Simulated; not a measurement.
**Nb_Mg in MgO (Fm-3m), charge −1**

How does the lattice of MgO (Fm-3m) respond to Nb_Mg at charge −1, and which states lie at the filling edge? The model is a cell of 54 host atoms with 1 Mg taken out and 1 Nb put in.

Calculated with an electronic-structure code; plane-wave PAW DFT, r2SCAN; relaxation and single points of a defect supercell at fixed charge in a uniform background.

### Step 1. Starting point

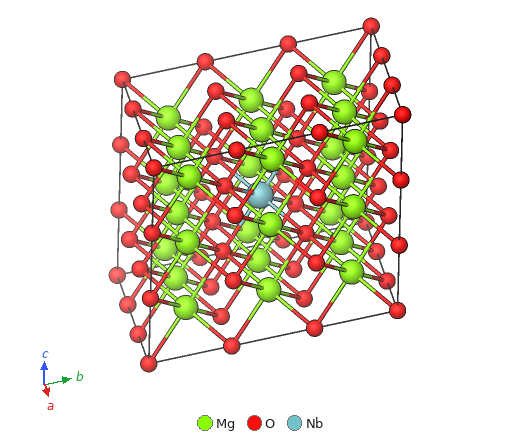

The starting structure, seen slightly off an axis (magnesium green, oxygen red, niobium teal). Bonds to atoms that aren't drawn are left out. Some periodic images of atoms are drawn too.

The cell holds 54 atoms: 26 Mg, 27 O and 1 Nb. Cell: a = 8.925 Å, b = 8.925 Å, c = 8.925 Å, α = 60.0°, β = 60.0°, γ = 60.0°. It derives from MgO (space group Fm-3m). Nearest the centre at fractional (0.667, 0.667, 0.333): Nb51 at 0.00 Å, O28 at 2.10 Å, O32 at 2.10 Å, O44 at 2.10 Å, O50 at 2.10 Å, O46 at 2.10 Å, O34 at 2.10 Å, Mg35 at 2.98 Å. The cell carries charge −1.

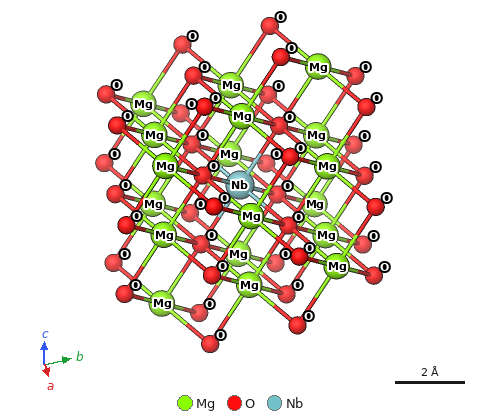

The atoms within 5 Å of the centre.

Screening for the image-charge correction: ε∞ = 3.24, ε0 = 10.37, from a response run on this crystal (DFPT, PBEsol) at that run's own cell.

The cell's shortest repeat is 8.9 Å.

### Step 2. Geometry, r2SCAN

Random displacements of about 0.05 Å break the site symmetry at the start, so that the relaxation can reach a distorted minimum if there is one. Forces are taken at one point at (¼, ¼, ¼). The cell holds 1 electron more than the neutral one, with a uniform background that keeps it neutral on the whole.

File qm1.relax/input.yaml:

```yaml
crystal:
  lattice:
    - [0.0, 6.31124291, 6.31124291]
    - [6.31124291, 0.0, 6.31124291]
    - [6.31124291, 6.31124291, 0.0]
  atoms:
    - { symbol: Mg, position: [0.0, 0.0, 0.0] }
    - { symbol: O, position: [0.16666667, 0.16666667, 0.16666667] }
    - { symbol: Mg, position: [0.0, 0.0, 0.33333333] }
    - { symbol: O, position: [0.16666667, 0.16666667, 0.5] }
    - { symbol: Mg, position: [0.0, 0.0, 0.66666667] }
    - { symbol: O, position: [0.16666667, 0.16666667, 0.83333333] }
    - { symbol: Mg, position: [0.0, 0.33333333, 0.0] }
    - { symbol: O, position: [0.16666667, 0.5, 0.16666667] }
    - { symbol: Mg, position: [0.0, 0.33333333, 0.33333333] }
    - { symbol: O, position: [0.16666667, 0.5, 0.5] }
    - { symbol: Mg, position: [0.0, 0.33333333, 0.66666667] }
    - { symbol: O, position: [0.16666667, 0.5, 0.83333333] }
    - { symbol: Mg, position: [0.0, 0.66666667, 0.0] }
    - { symbol: O, position: [0.16666667, 0.83333333, 0.16666667] }
    - { symbol: Mg, position: [0.0, 0.66666667, 0.33333333] }
    - { symbol: O, position: [0.16666667, 0.83333333, 0.5] }
    - { symbol: Mg, position: [0.0, 0.66666667, 0.66666667] }
    - { symbol: O, position: [0.16666667, 0.83333333, 0.83333333] }
    - { symbol: Mg, position: [0.33333333, 0.0, 0.0] }
    - { symbol: O, position: [0.5, 0.16666667, 0.16666667] }
    - { symbol: Mg, position: [0.33333333, 0.0, 0.33333333] }
    - { symbol: O, position: [0.5, 0.16666667, 0.5] }
    - { symbol: Mg, position: [0.33333333, 0.0, 0.66666667] }
    - { symbol: O, position: [0.5, 0.16666667, 0.83333333] }
    - { symbol: Mg, position: [0.33333333, 0.33333333, 0.0] }
    - { symbol: O, position: [0.5, 0.5, 0.16666667] }
    - { symbol: Mg, position: [0.33333333, 0.33333333, 0.33333333] }
    - { symbol: O, position: [0.5, 0.5, 0.5] }
    - { symbol: Mg, position: [0.33333333, 0.33333333, 0.66666667] }
    - { symbol: O, position: [0.5, 0.5, 0.83333333] }
    - { symbol: Mg, position: [0.33333333, 0.66666667, 0.0] }
    - { symbol: O, position: [0.5, 0.83333333, 0.16666667] }
    - { symbol: Mg, position: [0.33333333, 0.66666667, 0.33333333] }
    - { symbol: O, position: [0.5, 0.83333333, 0.5] }
    - { symbol: Mg, position: [0.33333333, 0.66666667, 0.66666667] }
    - { symbol: O, position: [0.5, 0.83333333, 0.83333333] }
    - { symbol: Mg, position: [0.66666667, 0.0, 0.0] }
    - { symbol: O, position: [0.83333333, 0.16666667, 0.16666667] }
    - { symbol: Mg, position: [0.66666667, 0.0, 0.33333333] }
    - { symbol: O, position: [0.83333333, 0.16666667, 0.5] }
    - { symbol: Mg, position: [0.66666667, 0.0, 0.66666667] }
    - { symbol: O, position: [0.83333333, 0.16666667, 0.83333333] }
    - { symbol: Mg, position: [0.66666667, 0.33333333, 0.0] }
    - { symbol: O, position: [0.83333333, 0.5, 0.16666667] }
    - { symbol: Mg, position: [0.66666667, 0.33333333, 0.33333333] }
    - { symbol: O, position: [0.83333333, 0.5, 0.5] }
    - { symbol: Mg, position: [0.66666667, 0.33333333, 0.66666667] }
    - { symbol: O, position: [0.83333333, 0.5, 0.83333333] }
    - { symbol: Mg, position: [0.66666667, 0.66666667, 0.0] }
    - { symbol: O, position: [0.83333333, 0.83333333, 0.16666667] }
    - { symbol: Nb, position: [0.66666667, 0.66666667, 0.33333333] }
    - { symbol: O, position: [0.83333333, 0.83333333, 0.5] }
    - { symbol: Mg, position: [0.66666667, 0.66666667, 0.66666667] }
    - { symbol: O, position: [0.83333333, 0.83333333, 0.83333333] }
  host:
    repeats: [3, 3, 3]
    atoms:
      - { symbol: Mg, position: [0.0, 0.0, 0.0] }
      - { symbol: O, position: [0.5, 0.5, 0.5] }
total_charge: -1
basis:
  ecutwfc: 500
  xc_grid: 2
hamiltonian:
  xc: r2scan
  pseudopotentials: { kind: paw, paw: { folder: soft_1 } }
kpoints:
  mp_grid: { grid: [1, 1, 1], shift: [0.25, 0.25, 0.25] }
scf:
  occupations: { method: fixed }
  max_iter: 80
output:
  forces: true
  charged_corrections:
    epsilon: 3.24
    static_epsilon: 10.37
    defect_position: [0.666667, 0.666667, 0.333333]
relax:
  f_tol: 0.02
  max_steps: 80
  random_displacement: { amplitude: 0.05, seed: 6482 }
checkpoint:
  write: "../qm1.relax.run"
  compress: false
  write_wavefunctions: true
  write_every: 100000
```

Started as:

```console
dft run input.yaml --threads 4 --pin off --max-ram 15073MiB --backend cpu --events-out ev --progress --plain --runs-dir out
```

Numbers of over 12 decimals in the logs are rounded to 6 here.

Log:

```text
[... repeated set-up lines and file paths are left out, and long positions are rounded to six places ...]
Engine: dft, aarch64-unknown-linux-gnu
Pseudopotentials: kind: paw
Pseudopotential: Mg, paw, valence charge 10, recommended cutoff 500 eV (meta_gga), soft_1/Mg.paw
Pseudopotential: O, paw, valence charge 6, recommended cutoff 500 eV (meta_gga), soft_1/O.paw
Pseudopotential: Nb, paw, valence charge 13, recommended cutoff 500 eV (meta_gga), soft_1/Nb.paw
Functional definition: r2SCAN
  parameter k0 = 0.174
  parameter k1 = 0.065
  parameter a1 = 4.9479
  exchange = r2scan_x(k0 = k0, k1 = k1, a1 = a1)
  correlation = r2scan_c
Crystal: 54 atoms, lattice volume = 502.776 Å³
Basis set: ecut = 500 eV, 12675 PW (Γ), exchange–correlation on 144×144×144 points (8 copies of the dense FFT grid, shifted against one another)
Bands: 272, of which v1, the nominal top of the filled ones, is band 218 counted from 1 (217 counted from 0)
Symmetry: 1 space group operations
k-points: 1
Non-local potential: Mg, projectors of the file, l = 0: 3, l = 1: 2, l = 2: 1
Non-local potential: O, projectors of the file, l = 0: 2, l = 1: 2, l = 2: 1
Non-local potential: Nb, projectors of the file, l = 0: 3, l = 1: 2, l = 2: 2, l = 3: 1
PAW form: soft (Blöchl's): semilocal exchange-correlation on the pseudo side does not see the compensation charge
PAW frozen core: Mg, regenerated for the run's functional (the file was generated under x = pbe(κ = 0.804, μ = 0.219515), c = pbe(β = 0.066725))
PAW frozen core: O, regenerated for the run's functional (the file was generated under x = pbe(κ = 0.804, μ = 0.219515), c = pbe(β = 0.066725))
PAW frozen core: Nb, regenerated for the run's functional (the file was generated under x = pbe(κ = 0.804, μ = 0.219515), c = pbe(β = 0.066725))
PAW one-centre angular grid: Mg, 302 points (default); XC on 224 Gauss nodes
PAW one-centre angular grid: O, 302 points (default); XC on 160 Gauss nodes
PAW one-centre angular grid: Nb, 590 points (default); XC on 160 Gauss nodes
Initial density: superposition of atomic densities (chi_scale 0.1, normalization cell, long waves kept (reshape's long-wave potential 0.06 eV rms))
Initial wavefunctions: pseudopotential atomic-orbital guess
Functional: x = r2scan, c = r2scan; τ floored in thin density (d = 2e-4 eV/Å³)
SCF iter   1: F=—  HF=-70058.750597 eV  |F-HF|=—  |Δ(HF+E_count)|=         —  Δρ=7.76e-2  dr2=2.06e1  dr2_τ=2.20e0  ethr=3.10e-3  ⟨swp⟩=4.0  Hψ=836  notcnv=0  defer=52
preconditioner: auto → Resta (q_TF=auto, 2.664 Å⁻¹)  ε∞=3.2  [insulator: Δε(μ)=0.058 eV  Ē_g=16.698 eV  n_scr=168 (ndim 8)  ℏωp=24.6 eV  f_vac=0.000  ε∞_Penn≈3.2]
SCF iter   2: F=—  HF=-70066.855878 eV  |F-HF|=—  |Δ(HF+E_count)|=    8.11e0  Δρ=4.33e-2  dr2=1.14e1  dr2_τ=8.01e-1  ethr=3.10e-3  ⟨swp⟩=4.0  Hψ=488  notcnv=0  defer=52
SCF iter   3: F=—  HF=-70069.722523 eV  |F-HF|=—  |Δ(HF+E_count)|=    2.87e0  Δρ=3.30e-2  dr2=9.27e0  dr2_τ=8.95e-1  ethr=2.61e-3  ⟨swp⟩=4.0  Hψ=410  notcnv=0  defer=52
SCF iter   4: F=—  HF=-70069.616066 eV  |F-HF|=—  |Δ(HF+E_count)|=   1.06e-1  Δρ=2.62e-2  dr2=4.23e0  dr2_τ=1.80e-1  ethr=2.13e-3  ⟨swp⟩=3.0  Hψ=405  notcnv=0  defer=52
SCF iter   5: F=—  HF=-70069.439697 eV  |F-HF|=—  |Δ(HF+E_count)|=   1.76e-1  Δρ=1.94e-2  dr2=2.08e0  dr2_τ=1.25e-1  ethr=9.70e-4  ⟨swp⟩=2.0  Hψ=405  notcnv=0  defer=52
SCF iter   6: F=—  HF=-70070.061384 eV  |F-HF|=—  |Δ(HF+E_count)|=   6.22e-1  Δρ=2.46e-2  dr2=7.36e0  dr2_τ=2.07e-1  ethr=4.76e-4  ⟨swp⟩=3.0  Hψ=275  notcnv=0  defer=52  recentre
SCF iter   7: F=—  HF=-70069.442731 eV  |F-HF|=—  |Δ(HF+E_count)|=   6.19e-1  Δρ=1.44e-2  dr2=2.61e0  dr2_τ=1.10e-1  ethr=4.76e-4  ⟨swp⟩=3.0  Hψ=297  notcnv=0  defer=51
SCF iter   8: F=—  HF=-70069.436256 eV  |F-HF|=—  |Δ(HF+E_count)|=   6.48e-3  Δρ=1.64e-2  dr2=1.60e0  dr2_τ=1.26e-1  ethr=4.76e-4  ⟨swp⟩=2.0  Hψ=227  notcnv=0  defer=47
SCF iter   9: F=—  HF=-70069.444526 eV  |F-HF|=—  |Δ(HF+E_count)|=   8.27e-3  Δρ=1.61e-2  dr2=1.54e0  dr2_τ=1.27e-2  ethr=3.67e-4  ⟨swp⟩=2.0  Hψ=226  notcnv=0  defer=47
SCF iter  10: F=—  HF=-70069.438023 eV  |F-HF|=—  |Δ(HF+E_count)|=   6.50e-3  Δρ=1.41e-2  dr2=1.45e0  dr2_τ=2.51e-2  ethr=3.53e-4  ⟨swp⟩=2.0  Hψ=226  notcnv=0  defer=47
SCF iter  11: F=—  HF=-70069.413200 eV  |F-HF|=—  |Δ(HF+E_count)|=   2.48e-2  Δρ=1.14e-2  dr2=1.72e0  dr2_τ=6.13e-2  ethr=3.33e-4  ⟨swp⟩=2.0  Hψ=227  notcnv=0  defer=47
SCF iter  12: F=—  HF=-70069.397380 eV  |F-HF|=—  |Δ(HF+E_count)|=   1.58e-2  Δρ=7.79e-3  dr2=2.02e-1  dr2_τ=1.32e-2  ethr=3.33e-4  ⟨swp⟩=2.0  Hψ=293  notcnv=0  defer=47
SCF iter  13: F=—  HF=-70069.406273 eV  |F-HF|=—  |Δ(HF+E_count)|=   8.89e-3  Δρ=1.02e-2  dr2=7.78e-1  dr2_τ=2.34e-2  ethr=4.63e-5  ⟨swp⟩=2.0  Hψ=419  notcnv=0  defer=52  recentre
SCF iter  14: F=—  HF=-70069.405223 eV  |F-HF|=—  |Δ(HF+E_count)|=   1.05e-3  Δρ=7.66e-3  dr2=1.85e-1  dr2_τ=1.04e-2  ethr=4.63e-5  ⟨swp⟩=2.0  Hψ=419  notcnv=0  defer=52
SCF iter  15: F=—  HF=-70069.401965 eV  |F-HF|=—  |Δ(HF+E_count)|=   3.26e-3  Δρ=6.03e-3  dr2=3.22e-1  dr2_τ=1.14e-2  ethr=4.23e-5  ⟨swp⟩=2.0  Hψ=229  notcnv=0  defer=52
SCF iter  16: F=—  HF=-70069.400900 eV  |F-HF|=—  |Δ(HF+E_count)|=   1.07e-3  Δρ=4.22e-3  dr2=2.08e-1  dr2_τ=4.17e-3  ethr=4.23e-5  ⟨swp⟩=2.0  Hψ=227  notcnv=0  defer=47
SCF iter  17: F=—  HF=-70069.400582 eV  |F-HF|=—  |Δ(HF+E_count)|=   3.18e-4  Δρ=9.09e-3  dr2=2.83e-1  dr2_τ=1.61e-2  ethr=4.23e-5  ⟨swp⟩=2.0  Hψ=226  notcnv=0  defer=47
SCF iter  18: F=—  HF=-70069.403545 eV  |F-HF|=—  |Δ(HF+E_count)|=   2.96e-3  Δρ=7.22e-3  dr2=3.10e-1  dr2_τ=1.11e-2  ethr=4.23e-5  ⟨swp⟩=2.0  Hψ=229  notcnv=0  defer=47
SCF iter  19: F=—  HF=-70069.401041 eV  |F-HF|=—  |Δ(HF+E_count)|=   2.50e-3  Δρ=5.79e-3  dr2=9.78e-2  dr2_τ=3.24e-3  ethr=4.23e-5  ⟨swp⟩=2.0  Hψ=227  notcnv=0  defer=47
SCF iter  20: F=—  HF=-70069.402282 eV  |F-HF|=—  |Δ(HF+E_count)|=   1.24e-3  Δρ=5.06e-3  dr2=2.73e-1  dr2_τ=7.45e-3  ethr=2.24e-5  ⟨swp⟩=2.0  Hψ=227  notcnv=0  defer=47  recentre
SCF iter  21: F=—  HF=-70069.401487 eV  |F-HF|=—  |Δ(HF+E_count)|=   7.95e-4  Δρ=3.75e-3  dr2=9.87e-2  dr2_τ=4.09e-3  ethr=2.24e-5  ⟨swp⟩=1.0  Hψ=225  notcnv=0  defer=47
SCF iter  22: F=—  HF=-70069.401535 eV  |F-HF|=—  |Δ(HF+E_count)|=   4.80e-5  Δρ=5.12e-3  dr2=1.58e-1  dr2_τ=5.69e-3  ethr=2.24e-5  ⟨swp⟩=2.0  Hψ=229  notcnv=0  defer=47
SCF iter  23: F=—  HF=-70069.401394 eV  |F-HF|=—  |Δ(HF+E_count)|=   1.41e-4  Δρ=5.69e-3  dr2=1.02e-1  dr2_τ=6.70e-3  ethr=2.24e-5  ⟨swp⟩=1.0  Hψ=225  notcnv=0  defer=47
SCF iter  24: F=—  HF=-70069.403653 eV  |F-HF|=—  |Δ(HF+E_count)|=   2.26e-3  Δρ=1.14e-2  dr2=4.37e-1  dr2_τ=1.93e-2  ethr=2.24e-5  ⟨swp⟩=1.0  Hψ=225  notcnv=0  defer=47  recentre
[...]
relax step   1: F+E_penalty+E_count = -70069.40187105 eV  Δ(F+E_penalty+E_count) = +0.000e0 eV  max|allowed force component| = 3.140e0 eV/Å  Δτ_max = 0.0000 Å  (70 SCF iters, dr2 threshold 1.00e-5 eV, accepted)
[... the SCF cycles and remarks between the steps are left out from here to the last step ...]
relax step   2: F+E_penalty+E_count = -70070.64680216 eV  Δ(F+E_penalty+E_count) = -1.245e0 eV  max|allowed force component| = 1.728e0 eV/Å  Δτ_max = 0.1033 Å  (19 SCF iters, dr2 threshold 1.00e-4 eV, accepted)
relax step   3: F+E_penalty+E_count = -70071.00224636 eV  Δ(F+E_penalty+E_count) = -3.554e-1 eV  max|allowed force component| = 1.511e0 eV/Å  Δτ_max = 0.2000 Å  (7 SCF iters, dr2 threshold 1.00e-4 eV, accepted)
relax step   4: F+E_penalty+E_count = -70071.22923288 eV  Δ(F+E_penalty+E_count) = -2.270e-1 eV  max|allowed force component| = 2.343e-1 eV/Å  Δτ_max = 0.0919 Å  (8 SCF iters, dr2 threshold 1.00e-4 eV, accepted)
relax step   5: F+E_penalty+E_count = -70071.24509803 eV  Δ(F+E_penalty+E_count) = -1.587e-2 eV  max|allowed force component| = 5.946e-2 eV/Å  Δτ_max = 0.0134 Å  (7 SCF iters, dr2 threshold 3.43e-6 eV, accepted)
relax step   6: F+E_penalty+E_count = -70071.24870470 eV  Δ(F+E_penalty+E_count) = -3.607e-3 eV  max|allowed force component| = 3.389e-2 eV/Å  Δτ_max = 0.0077 Å  (9 SCF iters, accepted)
SCF iter   1: F=—  HF=-70071.249069 eV  |F-HF|=—  |Δ(HF+E_count)|=         —  Δρ=8.74e-4  dr2=3.15e-3  dr2_τ=4.83e-3  ethr=2.80e-6  ⟨swp⟩=4.0  Hψ=480  notcnv=0  defer=52
SCF iter   2: F=—  HF=-70071.248752 eV  |F-HF|=—  |Δ(HF+E_count)|=   3.17e-4  Δρ=3.59e-4  dr2=3.44e-4  dr2_τ=1.45e-4  ethr=7.22e-7  ⟨swp⟩=2.0  Hψ=485  notcnv=0  defer=52
SCF iter   3: F=—  HF=-70071.248807 eV  |F-HF|=—  |Δ(HF+E_count)|=   5.46e-5  Δρ=1.56e-4  dr2=7.48e-5  dr2_τ=5.32e-6  ethr=7.90e-8  ⟨swp⟩=2.0  Hψ=414  notcnv=0  defer=50
SCF iter   4: F=—  HF=-70071.249419 eV  |F-HF|=—  |Δ(HF+E_count)|=   6.12e-4  Δρ=8.13e-5  dr2=2.23e-5  dr2_τ=2.17e-6  ethr=1.72e-8  ⟨swp⟩=2.0  Hψ=428  notcnv=0  defer=50
SCF iter   5: F=—  HF=-70071.249418 eV  |F-HF|=—  |Δ(HF+E_count)|=   8.69e-7  Δρ=1.66e-5  dr2=7.19e-7  dr2_τ=1.25e-7  ethr=5.12e-9  ⟨swp⟩=2.0  Hψ=414  notcnv=0  defer=50
SCF iter   6: F=—  HF=-70071.249418 eV  |F-HF|=—  |Δ(HF+E_count)|=   2.90e-7  Δρ=9.87e-6  dr2=2.90e-7  dr2_τ=3.10e-8  ethr=2.29e-11  ⟨swp⟩=4.0  Hψ=825  notcnv=0
SCF iter   7: F=—  HF=-70071.249418 eV  |F-HF|=—  |Δ(HF+E_count)|=   8.93e-8  Δρ=6.34e-6  dr2=1.12e-7  dr2_τ=9.92e-9  ethr=6.65e-11  ⟨swp⟩=2.0  Hψ=414  notcnv=0  defer=50
SCF iter   8: F=-70071.249418 eV  HF=-70071.249418 eV  |F-HF|=7.58e-9  |Δ(HF+E_count)|=   2.06e-8  Δρ=4.75e-6  dr2=6.46e-8  dr2_τ=3.98e-9  ethr=2.29e-11  ⟨swp⟩=4.0  Hψ=813  notcnv=0
SCF 7 converged in 8 iterations: F = -70071.249418 eV  dr2 = 6.46e-8
relax step   7: F+E_penalty+E_count = -70071.24941837 eV  Δ(F+E_penalty+E_count) = -7.137e-4 eV  max|allowed force component| = 1.888e-2 eV/Å  Δτ_max = 0.0047 Å  (8 SCF iters, accepted)
NSCF: frozen V_eff on 1 k-points
the band table was solved once a step of the walk had ended and its energy, with any forces and stress, was formed, with the checks that follow a solve (1140 applications of the Hamiltonian). They found nothing against the state; [...]
iter 1 solved again at ethr=1.51e-11 eV; its pass at ethr=3.10e-3 eV (dr2=6.57e-8 eV) is discarded
SCF iter   1: F=—  HF=-70071.249418 eV  |F-HF|=—  |Δ(HF+E_count)|=         —  Δρ=4.75e-6  dr2=6.46e-8  dr2_τ=3.98e-9  ethr=1.51e-11  ⟨swp⟩=1.0  Hψ=755  notcnv=0
SCF iter   2: F=-70071.249418 eV  HF=-70071.249418 eV  |F-HF|=3.09e-9  |Δ(HF+E_count)|=   1.76e-9  Δρ=1.57e-6  dr2=5.61e-9  dr2_τ=9.29e-10  ethr=1.48e-11  ⟨swp⟩=4.0  Hψ=689  notcnv=0
SCF 8 converged in 2 iterations: F = -70071.249418 eV  dr2 = 5.61e-9
NSCF: frozen V_eff on 1 k-points
the band table was solved once a step of the walk had ended and its energy, with any forces and stress, was formed, with the checks that follow a solve (796 applications of the Hamiltonian). They found nothing against the state; [...]
SCF converged after 2 iterations
Free energy (F): -70071.249418 eV
Harris-Foulkes:  -70071.249418 eV  (|F-HF|=3.09e-9)
Internal energy: -70071.249418 eV  (E = F + TS)
E sigma→0 (E₀):  -70071.249418 eV
Fermi energy:    13.633322 eV
--- Per-component energies (eV) ---
  E_band       = -8112.516978
  E_kinetic    = 6934.541275
  E_local      = -44759.478373  (includes V_loc(G=0)·N_el)
  E_nonlocal   = 6568.709136
  E_hartree    = 14886.328601
  E_xc         = -2809.558692
  E_vxc        = -4037.972436  (∫ρ·V_xc dr)
  E_paw        = -15466.664015  (= ΣΔE_a)
  E_vpaw       = -2847.612383  (= ΣTr[D̂ρ^β])
  E_aug_tail   = 0.007308  (compensation charges beyond the density's cutoff)
  E_vtau       = 256.631267  (kinetic-family band-sum trace: ∫τ·v_τ [+ j·A + Jᵃ·Aᵃ] dr)
  E_ewald      = -35423.398409
  E_core_change = -1.736250  (= ΣΔE_core)
  E_smearing   = -0.000000  (= −TS)
  E_closure    = 0.000000  (closes the sum)
  E_deformation_potential = -18.790073  (in the stress; not in F)
  Σ components = -70071.249418   (vs F -70071.249418, Δ=0.00e0)
--- Forces (eV/Å), atoms counted from 1 ---
  atom   1  Mg     0.00140484    -0.00391844    -0.00427810
  atom   2  O      0.00022001     0.00189195    -0.00149715
  [... 25 atoms left out ...]
  atom  28  O     -0.00573073    -0.00129457    -0.00290138
  [... 3 atoms left out ...]
  atom  32  O     -0.01557474    -0.00735586    -0.00260693
  [... 1 atom left out ...]
  atom  34  O     -0.00050341     0.01494982     0.00603493
  atom  35  Mg    -0.00032024    -0.00199596     0.00508733
  [... 8 atoms left out ...]
  atom  44  O     -0.00964401    -0.01908292    -0.00180543
  [... 1 atom left out ...]
  atom  46  O      0.01360204     0.01257797     0.00170996
  atom  47  Mg    -0.00131746    -0.00524518     0.00153101
  [... 2 atoms left out ...]
  atom  50  O      0.00330494    -0.00164529     0.00621726
  atom  51  Nb     0.01471244    -0.00139861    -0.00171610
  [... 1 atom left out ...]
  atom  53  Mg    -0.00305428    -0.00145008    -0.00073538
  [... 1 atom left out ...]
  max |Σ_I F_I| component: 1.60e-2 eV/Å
--- Charged-cell corrections in eV (Makov–Payne, q = -1.000 e, ε = 10.370) ---
  F (periodic)     = -70071.249418  (uncorrected; the corrections below are reported, never added to it)
  E_corr1          = +0.252188  (monopole, q²α_M/2εL)
  F Makov-Payne    = -70070.997230  (F + E_corr1; no measured alignment; for a localised charge, not one spread in a band: unchecked)
  no potential alignment in this run, which stands beside a crystal: run the host's input off dft write-host-input, and read the two finished runs by dft place-levels (neither reads a slab, a wire or a sheet, whose cell leaves a vacuum)
--- Band table (eV) ---
  k-point 0: bands = ["-67.0790", "-67.0774", "-67.0771", "-67.0758", [... 264 left out ...] "21.7252", "21.7278", "21.7891", "21.7945"]
--- Relaxed structure (7 steps of the walk, 7 accepted, 0 SCFs on fresh bases) ---
  F+E_penalty+E_count = -70071.24941837 eV   max|allowed force component| = 1.888e-2 eV/Å
  atoms:
    - { symbol: Mg, position: [0.000642, 0.000668, -0.000810] }
    - { symbol: O, position: [0.169023, 0.164953, 0.166140] }
    [... 25 atoms left out ...]
    - { symbol: O, position: [0.487964, 0.493777, 0.511821] }
    [... 3 atoms left out ...]
    - { symbol: O, position: [0.487283, 0.846864, 0.160486] }
    [... 1 atom left out ...]
    - { symbol: O, position: [0.475774, 0.853166, 0.517213] }
    - { symbol: Mg, position: [0.335002, 0.669765, 0.664342] }
    [... 8 atoms left out ...]
    - { symbol: O, position: [0.857706, 0.481356, 0.148947] }
    [... 1 atom left out ...]
    - { symbol: O, position: [0.846124, 0.487820, 0.505532] }
    - { symbol: Mg, position: [0.666752, 0.331919, 0.668356] }
    [... 2 atoms left out ...]
    - { symbol: O, position: [0.845469, 0.840788, 0.154295] }
    - { symbol: Nb, position: [0.666748, 0.667266, 0.332984] }
    [... 1 atom left out ...]
    - { symbol: Mg, position: [0.664082, 0.669608, 0.660046] }
    [... 1 atom left out ...]
```

Run time: 2.9 min. Hardware: 4 threads of Arm Neoverse V1, shared host; peak memory 1.5 GiB; 11 min of CPU time.

[end of part 1 of 2]

[Logs are printed without paths, hosts, clocks, repeated set-up lines and the standing remarks that a program may print on its own settings, such as how far it seeks lower states.]

[Hosts, paths, dates, database ids (printed as entryN), source tags and the programs' standing remarks are cut or masked in the printed files.]

[A defect's name tells the site on which it was built; relaxed atoms can leave that site.]

[For some hosts the program warned that the k-mesh of the response run may be too coarse for force constants and the static dielectric constant; such warnings are not shown here.]
